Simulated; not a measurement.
## EuAl2S4 (Cccm): the host for defect calculations

Aim: the runs on the perfect crystal EuAl2S4 (Cccm) that a defect calculation needs first.

Program: an electronic-structure code. Level of theory: plane-wave PAW DFPT, PBEsol+U; dielectric tensors, Born charges and zone-centre modes of the host; PAW set soft_1, in the first sound run; inputs show where later runs differ. Results are calculated unless marked as measured.

**1. The starting structure**

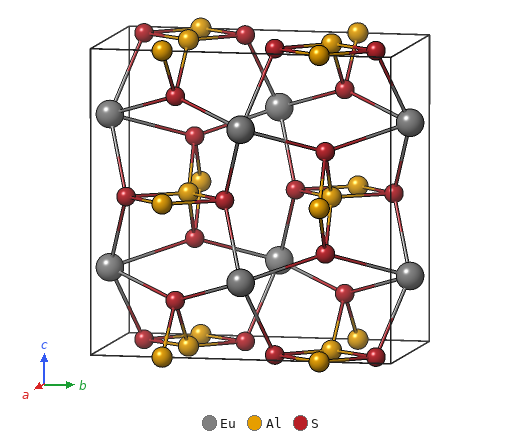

The cell as given, slightly off an axis (europium grey, aluminium orange, sulfur red). This picture shows the conventional cell, with its axes. Some periodic images of atoms are drawn too.

**2. Dielectric tensors of the host**

The response to a uniform electric field gives the electronic dielectric tensor.

The input, eps/input.yaml:

```yaml
crystal:
  lattice:
    - [2.9607756289, -5.1353860708, 0.0]
    - [2.9607756289, 5.1353860708, 0.0]
    - [0.0, 0.0, 10.3194351751]
  atoms:
    - { symbol: Eu, position: [0.5, 0.5, 0.25], spin: 7.0 }
    - { symbol: Eu, position: [0.5, 0.5, 0.75], spin: -7.0 }
    - { symbol: Al, position: [0.7630188868, 0.2394784693, -2.0e-10] }
    - { symbol: Al, position: [0.2369811132, 0.7605215307, -2.0e-10] }
    - { symbol: Al, position: [0.7605215307, 0.2369811132, 0.5000000002] }
    - { symbol: Al, position: [0.2394784693, 0.7630188868, 0.5000000002] }
    - { symbol: S, position: [0.3514562387, 0.183771282, 9.0e-10] }
    - { symbol: S, position: [0.6485437613, 0.816228718, 9.0e-10] }
    - { symbol: S, position: [0.816228718, 0.6485437613, 0.4999999991] }
    - { symbol: S, position: [0.183771282, 0.3514562387, 0.4999999991] }
    - { symbol: S, position: [0.5, 0.0, 0.333378867] }
    - { symbol: S, position: [0.0, 0.5, 0.166621133] }
    - { symbol: S, position: [0.5, 0.0, 0.666621132] }
    - { symbol: S, position: [0.0, 0.5, 0.833378868] }
magnetization:
  spin_polarized: true
  initial_magnetization: 0
  spin_locking: { lock_magnetization: hard }
basis:
  ecutwfc: 420
hamiltonian:
  xc: pbesol
  hubbard:
    sites: [{ species: Eu, l: f, u_eff: 6.0 }]
    projectors: ortho-atomic
  pseudopotentials: { kind: paw, paw: { folder: soft_1 }, xc_functional: pbe }
kpoints:
  mp_grid: { grid: [5, 5, 3] }
scf:
  occupations: { method: fixed }
  max_iter: 100
phonons:
  method: dfpt
  dielectric: true
  rigid_motions: translations
```

Command:

```
$ dft run input.yaml --threads 4 --pin off --max-ram 9420MiB --backend cpu --events-out ev --progress --plain --runs-dir out
```

Numbers of over 12 decimals in the logs are rounded to 6 here.

Output:

```text
[... repeated set-up lines and file paths are left out, and long positions are rounded to six places ...]
Engine: dft, aarch64-unknown-linux-gnu
Pseudopotentials: kind: paw
Pseudopotential: Eu, paw, valence charge 17, recommended cutoff 420 eV (normal), soft_1/Eu.paw
Pseudopotential: Al, paw, valence charge 3, recommended cutoff 420 eV (normal), soft_1/Al.paw
Pseudopotential: S, paw, valence charge 6, recommended cutoff 420 eV (normal), soft_1/S.paw
Functional definition: PBEsol
  exchange = pbesol_x
  correlation = pbesol_c
Crystal: 14 atoms, lattice volume = 313.808 Å³
Basis set: ecut = 420 eV, 6143 PW (Γ), exchange–correlation on 80×80×144 points (8 copies of the dense FFT grid, shifted against one another)
Bands: 61, of which v1, the nominal top of the filled ones, is band 47 counted from 1 (46 counted from 0)
Symmetry: 4 space group operations
Space group: C222 (ITA 21), of the structure as read, at distance tolerance 6.8e-5 Å
Magnetic group: BNS 66.497 (UNI 595), of the structure as read, at distance tolerance 6.8e-5 Å
k-points: 18 of 75 (time reversal used)
Non-local potential: Eu, projectors of the file, l = 0: 3, l = 1: 2, l = 2: 2, l = 3: 3
Non-local potential: Al, projectors of the file, l = 0: 2, l = 1: 2, l = 2: 1
Non-local potential: S, projectors of the file, l = 0: 2, l = 1: 2, l = 2: 1
PAW form: soft (Blöchl's): semilocal exchange-correlation on the pseudo side does not see the compensation charge
PAW frozen core: Eu, regenerated for the run's functional, and the local potential with it (the file was generated under x = pbe(κ = 0.804, μ = 0.219515), c = pbe(β = 0.066725))
PAW frozen core: Al, regenerated for the run's functional, and the local potential with it (the file was generated under x = pbe(κ = 0.804, μ = 0.219515), c = pbe(β = 0.066725))
PAW frozen core: S, regenerated for the run's functional, and the local potential with it (the file was generated under x = pbe(κ = 0.804, μ = 0.219515), c = pbe(β = 0.066725))
PAW one-centre angular grid: Eu, 590 points (default); XC on 64 Gauss nodes
PAW one-centre angular grid: Al, 110 points (default); XC on 64 Gauss nodes
PAW one-centre angular grid: S, 110 points (default); XC on 64 Gauss nodes
Initial density: superposition of atomic densities (chi_scale 0.1, normalization cell, long waves kept (reshape's long-wave potential 0.03 eV rms))
Starting moments: Σ|m| = 14 μB on 2 of 14 sites
Starting magnetic order: antiferromagnet; an inversion exchanges its spin sublattices: spin-degenerate at every k-point
Initial wavefunctions: pseudopotential atomic-orbital guess
Functional: x = pbesol(κ = 0.804, μ = 0.123457), c = pbesol(β = 0.046)
SCF 1 converged in 11 iterations: F = -26526.864301 eV  dr2 = 2.10e-8
  greatest PAW one-centre occupation: 1.001 electrons in one spin orbital (limit 2), on the Eu atom at site 0 (counted from 0), in its partial waves of l = 0
a single point of the input's cell can leave the moments in the input for a lower state (scf.lower_state_search): this run first made a single point of its cell. [...]
k-points: 38 of 75 (irreducible under 1 space group operation, time reversal used)
Initial density: read from a saved state, or passed on in memory by an earlier SCF of this step, an earlier step, the calling program or the single point that the run made first
Starting moments: Σ|m| = 14 μB on 2 of 14 sites; this step starts from the density that it was given
iter 1 solved again at ethr=1.02e-6 eV; its pass at ethr=3.10e-3 eV (dr2=9.58e-4 eV) is discarded
SCF iter   1: F=—  HF=-26526.864166 eV  |F-HF|=—  |Δ(HF+E_count)|=         —  Δρ=1.54e-6 (↑1.54e-6 ↓1.03e-6)  dr2=2.03e-8  dr2_m=1.26e-9  M=0.000 μB ∫|m|=14.242 μB  β_m=0.30  ethr=1.02e-6  ⟨swp⟩=4.0  Hψ=33795  notcnv=0  defer=912
eigensolver tolerance schedule: the retry pair's looser diagonalisation over-reported the residual by 47269.70 of it (diagonalisation noise at an unbounded share of the residual, at the tolerance the schedule requests for it); [...]
preconditioner: auto → Resta (q_TF=auto, 2.232 Å⁻¹)  ε∞=4.6  [insulator: Δε(μ)=3.053 eV  Ē_g=10.476 eV  n_scr=66 (ndim 8)  ℏωp=19.9 eV  f_vac=0.039  ε∞_Penn≈4.6]
spin=Collinear: Resta preconditioning applied to the charge; magnetization (m = ρ↑ − ρ↓) channel mixes plain (no charge-response kernel on spin).
SCF iter   2: F=—  HF=-26526.864301 eV  |F-HF|=—  |Δ(HF+E_count)|=   1.34e-4  Δρ=7.16e-7 (↑7.16e-7 ↓6.50e-7)  dr2=9.40e-9  dr2_m=1.05e-10  M=0.000 μB ∫|m|=14.242 μB  β_m=0.34  ethr=2.16e-11  ⟨swp⟩=3.9  Hψ=13321  notcnv=0  defer=895
SCF iter   3: F=—  HF=-26526.864301 eV  |F-HF|=—  |Δ(HF+E_count)|=   5.24e-9  Δρ=4.32e-7 (↑4.32e-7 ↓4.23e-7)  dr2=3.70e-9  dr2_m=9.11e-12  M=0.000 μB ∫|m|=14.242 μB  β_m=0.58  ethr=1.00e-11  ⟨swp⟩=2.4  Hψ=6362  notcnv=0  defer=895
SCF iter   4: F=—  HF=-26526.864301 eV  |F-HF|=—  |Δ(HF+E_count)|=   8.41e-9  Δρ=1.63e-7 (↑1.63e-7 ↓1.58e-7)  dr2=5.21e-10  dr2_m=2.65e-12  M=0.000 μB ∫|m|=14.242 μB  β_m=0.71  ethr=3.93e-12  ⟨swp⟩=2.0  Hψ=6515  notcnv=0  defer=895
SCF iter   5: F=—  HF=-26526.864301 eV  |F-HF|=—  |Δ(HF+E_count)|=   2.37e-9  Δρ=8.14e-8 (↑8.14e-8 ↓6.58e-8)  dr2=1.16e-10  dr2_m=2.26e-12  M=0.000 μB ∫|m|=14.242 μB  β_m=0.70  ethr=1.00e-12  ⟨swp⟩=2.0  Hψ=7306  notcnv=0  defer=895
SCF iter   6: F=-26526.864301 eV  HF=-26526.864301 eV  |F-HF|=1.82e-11  |Δ(HF+E_count)|=  9.82e-11  Δρ=3.67e-8 (↑3.39e-8 ↓3.67e-8)  dr2=3.39e-11  dr2_m=3.21e-13  M=0.000 μB ∫|m|=14.242 μB  ethr=1.00e-12  ⟨swp⟩=23.7  Hψ=41533  notcnv=0
SCF 2 converged in 6 iterations: F = -26526.864301 eV  dr2 = 3.39e-11
NSCF: frozen V_eff on 9 k-points
NSCF: frozen V_eff on 9 k-points
[...]
DFPT response loops at q = (0, 0, 0) (fractional): preconditioner auto → Resta (q_TF=auto, 2.232 Å⁻¹)  ε∞=4.4 (no band partly filled); β = 1.00, the filter's whole step (`scf.mixing.beta` (0.30) is not read by the response loops at its default; [...]
DFPT response loops at Γ: preconditioner auto → Resta (q_TF=auto, 2.232 Å⁻¹)  ε∞=4.4 (no band partly filled); β = 1.00, the filter's whole step (`scf.mixing.beta` (0.30) is not read by the response loops at its default; [...]
── the response to a field inside a basis, on 6×6×4 k-points: an SCF that follows is theirs, and a resumed run solves both again ──
Bands: 48, of which v1, the nominal top of the filled ones, is band 47 counted from 1 (46 counted from 0)
k-points: 24 of 144 (time reversal used)
Initial density: handed on by an earlier stage of this run
Initial wavefunctions: pseudopotential atomic-orbital guess (no wavefunctions were taken with the density)
Eigensolver: Dense (48 Hₖ)
SCF iter   1: F=—  HF=-26526.602049 eV  |F-HF|=—  |Δ(HF+E_count)|=         —  Δρ=2.06e-4 (↑2.06e-4 ↓2.05e-4)  dr2=1.88e-4  dr2_m=1.19e-5  M=0.000 μB ∫|m|=14.245 μB  β_m=0.30  ethr=1.00e-1
SCF iter   2: F=—  HF=-26526.602028 eV  |F-HF|=—  |Δ(HF+E_count)|=   2.10e-5  Δρ=1.65e-4 (↑1.65e-4 ↓1.63e-4)  dr2=1.28e-4  dr2_m=1.15e-5  M=0.000 μB ∫|m|=14.245 μB  β_m=0.55  ethr=2.00e-7
SCF iter   3: F=—  HF=-26526.602036 eV  |F-HF|=—  |Δ(HF+E_count)|=   8.30e-6  Δρ=3.63e-5 (↑3.62e-5 ↓3.63e-5)  dr2=8.35e-6  dr2_m=3.07e-7  M=0.000 μB ∫|m|=14.245 μB  β_m=0.55  ethr=1.36e-7
SCF iter   4: F=—  HF=-26526.602035 eV  |F-HF|=—  |Δ(HF+E_count)|=   1.51e-6  Δρ=9.71e-6 (↑9.71e-6 ↓9.66e-6)  dr2=1.30e-6  dr2_m=3.39e-8  M=0.000 μB ∫|m|=14.245 μB  β_m=0.78  ethr=8.88e-9
SCF iter   5: F=-26526.602035 eV  HF=-26526.602035 eV  |F-HF|=6.18e-8  |Δ(HF+E_count)|=   4.48e-7  Δρ=2.03e-6 (↑2.03e-6 ↓1.97e-6)  dr2=9.33e-8  dr2_m=3.10e-10  M=0.000 μB ∫|m|=14.245 μB  ethr=1.39e-9
SCF 1 converged in 5 iterations: F = -26526.602035 eV  dr2 = 9.33e-8
DFPT response loops at Γ: mixed as the last ones told, above
SCF converged after 6 iterations
Stability checked in part: among states of this total moment the steps that led to this state did not find it unstable. No probe was made; neither looks for a lower state of another moment (fixed_total_moment; see scf.lower_state_search)
Magnetization: 0.0000 μB (47.0000 up, 47.0000 down)
Absolute magnetization: 14.2420 μB (∫|ρ↑−ρ↓|, with the PAW one-centre terms)
Spin contamination: 7.0173 ħ² per cell (⟨S²⟩ above its minimum at these occupations)
Per-site moments (μB) at R_I (Å): [(6.895400, 1.257335), (-6.895400, 1.257335), (2.8912227460907493e-9, 0.926896), [... 11 left out ...]
Free energy (F): -26526.864301 eV
Harris-Foulkes:  -26526.864301 eV  (|F-HF|=1.82e-11)
Internal energy: -26526.864301 eV  (E = F + TS)
E sigma→0 (E₀):  -26526.864301 eV
Fermi energy:    5.671992 (↑ 5.671992, ↓ 5.671990) eV
--- Per-component energies (eV) ---
  E_band       = -137.384380
  E_kinetic    = 1527.004483
  E_local      = -6427.707776  (includes V_loc(G=0)·N_el)
  E_nonlocal   = 1690.470607
  E_hartree    = 2521.199843
  E_xc         = -1147.727283
  E_vxc        = -1123.244120  (∫ρ·V_xc dr)
  E_hubbard    = 0.255953  (on-site DFT+U / exact-exchange correction)
  E_vhub       = -41.386373  (the Hubbard potential's part of the band-sum identity)
  E_paw        = -19305.373012  (= ΣΔE_a)
  E_vpaw       = -804.920594  (= ΣTr[D̂ρ^β])
  E_aug_tail   = -0.000009  (compensation charges beyond the density's cutoff)
  E_ewald      = -5386.734710
  E_core_change = 1.747604  (= ΣΔE_core)
  E_smearing   = -0.000000  (= −TS)
  E_closure    = -0.000000  (closes the sum)
  Σ components = -26526.864301   (vs F -26526.864301, Δ=0.00e0)
--- Band table (eV; the first three rows and the last of 76) ---
  k-point 0 ↑: bands = ["-33.2539", "-30.1053", "-12.2240", "-12.1977", [... 53 left out ...] "10.9598", "11.4776", "11.5410", "11.5741"]
  k-point 1 ↑: bands = ["-33.2539", "-30.1053", "-12.2236", "-12.1977", [... 53 left out ...] "10.9961", "11.3109", "11.3198", "11.4834"]
  [... further k-points left out ...]
Occupation matrices written to <dir>
--- Phonons (Γ-DFPT): 18 representative perturbations + reference (Σ response iterations 113) ---
  k mesh reduced under 1 symmetry operation, with k and −k counted as one. Each operation leaves every solved perturbation unchanged. A smaller set is not considered because the run has a Hubbard term
  ASR residual: 6.703e-5 → 0.000e0 eV/Å²; symmetrization residual: 3.467e-6 eV/Å²
  ASR residual per site (eV/Å²): 1.47e-5 6.70e-5 1.62e-5 1.62e-5 1.62e-5 1.62e-5 3.81e-5 3.81e-5 3.81e-5 3.81e-5 3.93e-5 3.93e-5 3.87e-5 3.87e-5
  Γ frequencies (cm⁻¹): 0.00 0.00 0.00 47.41 66.41 79.82 81.33 87.99 104.90 108.19 109.76 114.51 122.22 136.89 162.15 166.29 168.87 173.28 182.54 194.51 203.54 205.03 205.88 211.26 275.42 275.80 299.52 308.15 348.36 348.55 360.42 367.78 370.49 372.74 383.62 [...]
  ε∞ (high-frequency dielectric tensor):
        5.421476    -0.000000     0.000000
       -0.000000     5.055667     0.000000
        0.000000     0.000000     5.052143
  ε⁰ (static dielectric tensor: ions relaxed, cell fixed):
        9.582235     0.000000     0.000000
        0.000000     8.873156    -0.000000
        0.000000    -0.000000     8.327047
  ε⁰ − ε∞ (ionic part):
        4.160759     0.000000     0.000000
        0.000000     3.817489    -0.000000
        0.000000    -0.000000     3.274904
  softest optical mode at Γ: 47.41 cm⁻¹; the repairs (sum rule, projections) moved no ω² at Γ by more than (1.36 cm⁻¹)²
  Born effective charges Z* (e; rows j = field, columns β = displacement):
    site 0:
         1.92817   -0.00000   -0.00000
        -0.00000    2.80373    0.00000
        -0.00000    0.00000    2.86349
    site 1:
         1.92756   -0.00000    0.00000
        -0.00000    2.80240    0.00000
        -0.00000    0.00000    2.86114
    site 2:
         3.25101    0.27312   -0.00001
        -0.01094    2.12569    0.00046
        -0.00013    0.00026    2.07978
    site 3:
         3.25101    0.27312    0.00001
        -0.01094    2.12569   -0.00046
         0.00013   -0.00026    2.07978
    site 4:
         3.25101   -0.27312   -0.00001
         0.01094    2.12569   -0.00046
        -0.00013   -0.00026    2.07978
    site 5:
         3.25101   -0.27312    0.00001
         0.01094    2.12569    0.00046
         0.00013    0.00026    2.07978
    site 6:
        -2.10434   -0.22141    0.00040
        -0.17726   -2.00524   -0.00046
         0.00026    0.00030   -1.52861
    site 7:
        -2.10434   -0.22141   -0.00040
        -0.17726   -2.00524    0.00046
        -0.00026   -0.00030   -1.52861
    site 8:
        -2.10434    0.22141    0.00040
         0.17726   -2.00524    0.00046
         0.00026   -0.00030   -1.52861
    site 9:
        -2.10434    0.22141   -0.00040
         0.17726   -2.00524   -0.00046
        -0.00026    0.00030   -1.52861
    site 10:
        -2.11056   -0.30163    0.00000
[...]
site 11:
[...]
site 12:
[...]
site 13:
[...]
Z* charge neutrality: 2.324e-2 e pre-enforcement
  solved inside a basis spanned on kpoints, on 6×6×4 k-points, its susceptibility summed on 10×10×6: ε∞ is read to err by 2.1e-2, Z* by 2.3e-2 e (field_mesh: kpoints solves on kpoints); Z* is corrected for what the basis lacks
  optical modes at Γ without the LO–TO term, one row a degenerate level:
      ω (cm⁻¹)  modes    IR ((D/Å)²/amu)
[...]
optical modes at Γ + LO–TO along q̂ = [1.0000, 0.0000, 0.0000]:
      ω (cm⁻¹)  modes    IR ((D/Å)²/amu)
[...]
optical modes at Γ + LO–TO along q̂ = [0.0000, 1.0000, 0.0000]:
      ω (cm⁻¹)  modes    IR ((D/Å)²/amu)
[...]
optical modes at Γ + LO–TO along q̂ = [0.0000, 0.0000, 1.0000]:
      ω (cm⁻¹)  modes    IR ((D/Å)²/amu)
[...]
360.42      1             0.0000
        367.78      1             0.0000
        370.49      1             0.0000
        372.74      1             0.0000
        383.62      1            40.7143
        386.28      1             9.1998
        447.87      1            20.8140
        449.02      1            19.3676
        480.02      1            30.1207
        483.58      1             0.0000
        505.12      1             0.0000
        510.01      1             0.0000
```

Run time: 46 min. Hardware: 4 threads of Arm Neoverse V1, shared host; peak memory 6.3 GiB.

This step gave:

| Quantity | Value |
| --- | --- |
| integral of the absolute spin density | 14.24 μB |
| spin contamination | 7.017 |

Electronic dielectric tensor:

```
5.42 0.00 0.00
0.00 5.06 0.00
0.00 0.00 5.05
```

Static dielectric tensor:

```
9.58 0.00 0.00
0.00 8.87 0.00
0.00 0.00 8.33
```

Site moment by atom:

```csv
atom,site moment (μB)
Eu1,6.90
Eu2,-6.90
Al3,0.00
Al4,0.00
Al5,0.00
Al6,0.00
S7,0.00
S8,0.00
S9,0.00
S10,0.00
S11,-0.01
S12,-0.01
S13,0.01
S14,0.01
```

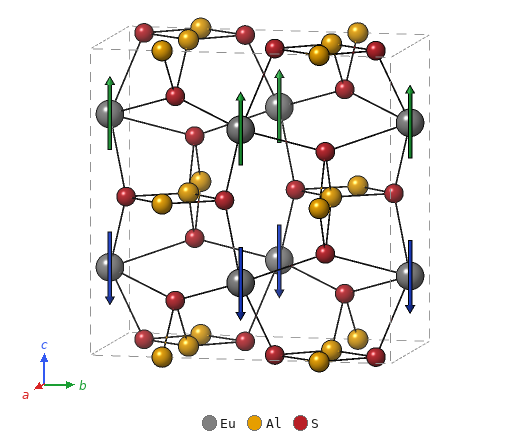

Site moment as arrows, the longest 6.90 μB. Up and down stand for the sign. Arrows give size and sign along the axis of quantisation, drawn up and down the page. The two directions have two colours. Some periodic images of atoms are drawn too.

(Continued in part 2 of 4.)

[Logs are printed without paths, hosts, clocks, repeated set-up lines and the standing remarks that a program may print on its own settings, such as how far it seeks lower states.]

[Hosts, paths, dates, database ids (printed as entryN), source tags and the programs' standing remarks are cut or masked in the printed files.]

[Runs of the host that timed out are not shown.]

[For some hosts the program warned that the k-mesh of the response run may be too coarse for force constants and the static dielectric constant; such warnings are not always shown.]
